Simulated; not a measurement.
# Ta2O5: a trial structure relaxed

Where does Ta2O5 go from the start given, structure reported for this formula (C2/c, No. 15)?

Method: DFT PBE, scalar-relativistic, plane waves, PAW.

## (1) The structure to begin with

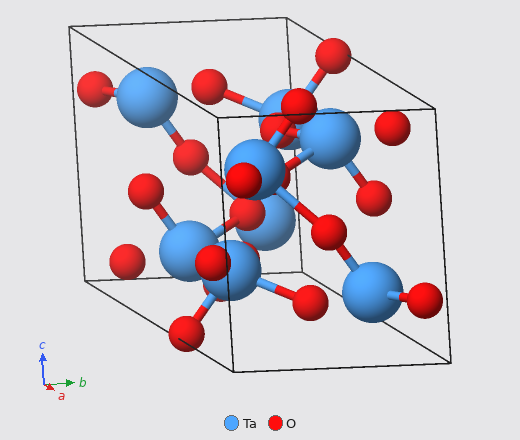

Start, viewed slightly off an axis; tantalum blue, oxygen red. The cell drawn here is the conventional one.

Structure file:

```
CELL_PARAMETERS angstrom
6.39265 -2.42685 0.00000
6.39265 2.42685 0.00000
-1.36195 0.00000 5.35719
ATOMIC_POSITIONS crystal
Ta 0.89250 0.38650 0.76230
Ta 0.61350 0.10750 0.73770
Ta 0.10750 0.61350 0.23770
Ta 0.38650 0.89250 0.26230
O 0.89800 0.10200 0.75000
O 0.10200 0.89800 0.25000
O 0.33800 0.44000 0.49000
O 0.56000 0.66200 0.01000
O 0.66200 0.56000 0.51000
O 0.44000 0.33800 0.99000
O 0.86800 0.73000 0.85500
O 0.27000 0.13200 0.64500
O 0.13200 0.27000 0.14500
O 0.73000 0.86800 0.35500
```

## (2) Quick check of gap, pressure and forces

input.yaml

```yaml
crystal:
  lattice:
    - [6.39265, -2.42685, 0.0]
    - [6.39265, 2.42685, 0.0]
    - [-1.36195, 0.0, 5.35719]
  atoms:
    - { symbol: Ta, position: [0.8925, 0.3865, 0.7623] }
    - { symbol: Ta, position: [0.6135, 0.1075, 0.7377] }
    - { symbol: Ta, position: [0.1075, 0.6135, 0.2377] }
    - { symbol: Ta, position: [0.3865, 0.8925, 0.2623] }
    - { symbol: O, position: [0.898, 0.102, 0.75] }
    - { symbol: O, position: [0.102, 0.898, 0.25] }
    - { symbol: O, position: [0.338, 0.44, 0.49] }
    - { symbol: O, position: [0.56, 0.662, 0.01] }
    - { symbol: O, position: [0.662, 0.56, 0.51] }
    - { symbol: O, position: [0.44, 0.338, 0.99] }
    - { symbol: O, position: [0.868, 0.73, 0.855] }
    - { symbol: O, position: [0.27, 0.132, 0.645] }
    - { symbol: O, position: [0.132, 0.27, 0.145] }
    - { symbol: O, position: [0.73, 0.868, 0.355] }
basis:
  ecutwfc: 420
kpoints:
  mp_grid: { grid: [4, 4, 4] }
hamiltonian:
  xc: pbe
scf:
  occupations: { method: gaussian, width: 0.1 }
  lower_state_search: "off"
output:
  forces: true
  stress: true
  eigenvalues: true
```

Standard output:

```text
Warning: RAYON_NUM_THREADS=1 ignored (pool sized by the plan → 1); use --threads N
Engine: dft, aarch64-unknown-linux-gnu
Pseudopotentials: kind: paw
Pseudopotential: Ta, paw, valence charge 13, recommended cutoff 420 eV (normal), Ta.paw
Pseudopotential: O, paw, valence charge 6, recommended cutoff 420 eV (normal), O.paw
Functional definition: PBE
  parameter kappa = 0.804
  parameter beta = 0.06672455060314922
  exchange = pbe_x(kappa = kappa, mu = beta*pi^2/3)
  correlation = pbe_c(beta = beta)
Crystal: 14 atoms, lattice volume = 166.223 Å³
Basis set: ecut = 420 eV, 3249 PW (Γ), exchange–correlation on 96×96×80 points (8 copies of the dense FFT grid, shifted against one another)
Bands: 70, of which v1, the nominal top of the filled ones, is band 56 counted from 1 (55 counted from 0)
Symmetry: 4 space group operations
Space group: C2/c (ITA 15), of the structure as read, at distance tolerance 5.5e-5 Å
k-points: 24 of 64
Non-local potential: Ta, projectors of the file, l = 0: 3, l = 1: 2, l = 2: 2, l = 3: 1
Non-local potential: O, projectors of the file, l = 0: 2, l = 1: 2, l = 2: 1
PAW form: soft (Blöchl's): semilocal exchange-correlation on the pseudo side does not see the compensation charge
PAW one-centre angular grid: Ta, 590 points (default); XC on 64 Gauss nodes
PAW one-centre angular grid: O, 110 points (default); XC on 64 Gauss nodes
Initial density: superposition of atomic densities (neutral atoms: chi_scale 0, normalization atom), corrected by the library's trained network
Initial wavefunctions: pseudopotential atomic-orbital guess
Functional: x = pbe(κ = 0.804, μ = 0.2195149727645171), c = pbe(β = 0.06672455060314922)
SCF iter   1: F=—  HF=-45415.749647 eV  |F-HF|=—  |Δ(HF+E_count)|=         —  Δρ=4.26e-3  dr2=1.45e-2  ethr=1.77e-3  ⟨swp⟩=5.5  Hψ=6640  notcnv=0
preconditioner: auto → Resta (q_TF=auto, 2.555 Å⁻¹)  ε∞=5.5  [insulator: Δε(μ)=3.712 eV  Ē_g=12.122 eV  σ=0.100 eV  W_gap=1.00  n_scr=40 (ndim 8)  ℏωp=25.8 eV  f_vac=0.049  D(μ)=0.00/eV (n_scr^D=0)  ε∞_Penn≈5.5]
SCF iter   2: F=—  HF=-45415.750053 eV  |F-HF|=—  |Δ(HF+E_count)|=   4.07e-4  Δρ=2.16e-3  dr2=3.44e-3  ethr=1.29e-5  ⟨swp⟩=2.0  Hψ=2600  notcnv=0
SCF iter   3: F=—  HF=-45415.751305 eV  |F-HF|=—  |Δ(HF+E_count)|=   1.25e-3  Δρ=8.81e-4  dr2=1.16e-3  ethr=3.08e-6  ⟨swp⟩=2.0  Hψ=2368  notcnv=0
automatic band count: iteration 3 solves 65 bands in place of 70: the levels show a gap, and the empty bands left out lie too high to hold charge; the band table lists the bands solved (type scf.n_extra_bands for more)
SCF iter   4: F=—  HF=-45415.751353 eV  |F-HF|=—  |Δ(HF+E_count)|=   4.72e-5  Δρ=2.00e-4  dr2=6.29e-5  ethr=1.03e-6  ⟨swp⟩=2.0  Hψ=2361  notcnv=0
SCF iter   5: F=—  HF=-45415.751509 eV  |F-HF|=—  |Δ(HF+E_count)|=   1.56e-4  Δρ=1.02e-4  dr2=1.40e-5  ethr=5.61e-8  ⟨swp⟩=2.0  Hψ=2467  notcnv=0
SCF iter   6: F=—  HF=-45415.751509 eV  |F-HF|=—  |Δ(HF+E_count)|=   8.03e-8  Δρ=3.56e-5  dr2=1.79e-6  ethr=1.25e-8  ⟨swp⟩=2.0  Hψ=2469  notcnv=0
SCF iter   7: F=—  HF=-45415.751509 eV  |F-HF|=—  |Δ(HF+E_count)|=   4.29e-7  Δρ=1.05e-5  dr2=1.91e-7  ethr=1.60e-9  ⟨swp⟩=2.0  Hψ=2311  notcnv=0
SCF iter   8: F=-45415.751510 eV  HF=-45415.751510 eV  |F-HF|=4.28e-8  |Δ(HF+E_count)|=   1.73e-7  Δρ=6.29e-6  dr2=6.83e-8  ethr=8.93e-11  ⟨swp⟩=7.5  Hψ=5775  notcnv=0
SCF 1 converged in 8 iterations: F = -45415.751510 eV  dr2 = 6.83e-8
SCF converged after 8 iterations
Free energy (F): -45415.751510 eV
Harris-Foulkes:  -45415.751510 eV  (|F-HF|=4.28e-8)
Internal energy: -45415.751510 eV  (E = F + TS)
E sigma→0 (E₀):  -45415.751510 eV
Fermi energy:    10.744044 eV
--- Per-component energies (eV) ---
  E_band       = -842.230361
  E_kinetic    = 3227.918704
  E_local      = -7098.621023  (includes V_loc(G=0)·N_el)
  E_nonlocal   = 548.162265
  E_hartree    = 2528.207855
  E_xc         = -1611.141632
  E_vxc        = -1756.360941  (∫ρ·V_xc dr)
  E_paw        = -35176.453431  (= ΣΔE_a)
  E_vpaw       = -819.772950  (= ΣTr[D̂ρ^β])
  E_aug_tail   = 0.025354  (compensation charges beyond the density's cutoff)
  E_ewald      = -7833.849601
  E_smearing   = -0.000000  (= −TS)
  E_closure    = 0.000000  (closes the sum)
  Σ components = -45415.751510   (vs F -45415.751510, Δ=0.00e0)
--- Forces (eV/Å), atoms counted from 1 ---
  atom   1  Ta     0.34721756    -3.67611263     5.63232063
  atom   2  Ta    -0.34721756    -3.67611263    -5.63232063
  atom   3  Ta    -0.34721756     3.67611263    -5.63232063
  atom   4  Ta     0.34721756     3.67611263     5.63232063
  atom   5  O      0.00000000    -0.18393412     0.00000000
  atom   6  O      0.00000000     0.18393412     0.00000000
  atom   7  O      0.05304413    -4.09327612     6.02444975
  atom   8  O     -0.05304413    -4.09327612    -6.02444975
  atom   9  O     -0.05304413     4.09327612    -6.02444975
  atom  10  O      0.05304413     4.09327612     6.02444975
  atom  11  O     -0.97792181    -0.67469471     0.61423507
  atom  12  O      0.97792181    -0.67469471    -0.61423507
  atom  13  O      0.97792181     0.67469471    -0.61423507
  atom  14  O     -0.97792181     0.67469471     0.61423507
  max |Σ_I F_I| component: 0.00e0 eV/Å
--- Stress (GPa, compression-positive) ---
        7.669289       0.000000       2.672413
        0.000000      24.572243       0.000000
        2.672413       0.000000      39.086701
  P = ⅓ Tr σ = 23.7761 GPa (237.761 kbar)
--- Band table (eV; the first three rows and the last of 24) ---
  k-point 0: bands = ["-57.9183", "-57.9115", "-57.9112", "-57.9110", "-25.1285", "-25.0814", "-25.0795", "-25.0695", "-24.6852", "-24.6331", "-24.5741", "-24.5570", "-24.5370", "-24.5265", "-24.4773", "-24.4475", "-9.0596", "-8.2893", "-8.0183", "-7.9145", "-7.5075", "-7.4883", "-7.1628", "-6.9803", "-6.9658", "-6.8840", "3.2049", "3.7235", "3.7984", "3.9222", "4.0030", "4.3413", "4.3533", "4.4715", "4.8636", "4.9319", "5.2071", "5.3963", "5.5395", "6.4725", "6.5853", "6.5865", "6.9188", "6.9778", "7.0556", "7.0611", "7.1339", "7.2829", "7.3898", "7.5973", "7.6253", "7.9798", "8.1144", "8.3311", "8.4173", "8.8826", "12.8686", "13.1409", "13.6712", "13.7741", "14.0528", "14.4087", "14.4114", "14.5729", "14.7435"]
  k-point 1: bands = ["-57.9175", "-57.9130", "-57.9112", "-57.9104", "-25.1175", "-25.0847", "-25.0728", "-25.0648", "-24.6798", "-24.6442", "-24.5767", "-24.5654", "-24.5408", "-24.5327", "-24.4712", "-24.4504", "-8.8565", "-8.1264", "-7.9535", "-7.8017", "-7.6664", "-7.4980", "-7.2671", "-7.1129", "-7.1100", "-7.0077", "3.4513", "3.7200", "3.9067", "3.9986", "4.0999", "4.5604", "4.6522", "4.7633", "4.8639", "4.9826", "5.1327", "5.2850", "5.8230", "6.0442", "6.1358", "6.3300", "6.4802", "6.6624", "6.6729", "7.0693", "7.2364", "7.3019", "7.4363", "7.7780", "7.8011", "8.0654", "8.1869", "8.2873", "8.3244", "8.8074", "12.9891", "13.1133", "13.6416", "13.7102", "14.0721", "14.1110", "14.4960", "14.8985", "15.3221"]
  k-point 2: bands = ["-57.9154", "-57.9154", "-57.9107", "-57.9107", "-25.0968", "-25.0968", "-25.0634", "-25.0634", "-24.6648", "-24.6648", "-24.5766", "-24.5766", "-24.5418", "-24.5418", "-24.4593", "-24.4593", "-8.3456", "-8.3456", "-7.7536", "-7.7536", "-7.5774", "-7.5774", "-7.4017", "-7.4017", "-7.1856", "-7.1856", "3.8719", "3.8719", "3.9850", "3.9850", "4.3450", "4.3450", "4.8270", "4.8270", "5.0286", "5.0286", "5.5436", "5.5436", "5.8346", "5.8346", "5.9320", "5.9320", "6.1081", "6.1081", "6.6980", "6.6980", "7.1106", "7.1106", "7.6423", "7.6423", "8.0304", "8.0304", "8.2745", "8.2745", "8.5325", "8.5325", "13.2301", "13.2301", "13.4690", "13.4690", "14.1006", "14.1006", "15.1151", "15.1151", "15.3972"]
  k-point 23: bands = ["-57.9147", "-57.9147", "-57.9114", "-57.9114", "-25.0986", "-25.0986", "-25.0622", "-25.0622", "-24.6258", "-24.6258", "-24.5661", "-24.5661", "-24.5451", "-24.5451", "-24.5066", "-24.5066", "-8.1759", "-8.1759", "-7.7937", "-7.7937", "-7.6759", "-7.6759", "-7.4203", "-7.4203", "-7.2132", "-7.2132", "3.8753", "3.8753", "4.0486", "4.0486", "4.3796", "4.3796", "4.8178", "4.8178", "4.9448", "4.9448", "5.4192", "5.4192", "5.6416", "5.6416", "6.1166", "6.1166", "6.5332", "6.5332", "6.7553", "6.7553", "7.0210", "7.0210", "7.5438", "7.5438", "7.9413", "7.9413", "8.1651", "8.1651", "8.5363", "8.5363", "12.8161", "12.8161", "13.9751", "13.9751", "14.2759", "14.2759", "14.9609", "14.9609", "15.5416"]
```

Wall time 12 s (1 thread of an Arm CPU, shared host); peak memory 0.52 GiB.

Read-out: pressure 23.8 GPa, largest force 7.28 eV/Å, gap on this mesh 3.72 eV. With stress or forces this large, a rough relaxation on a coarse mesh goes ahead of the careful one.

[end of part 1 of 3]
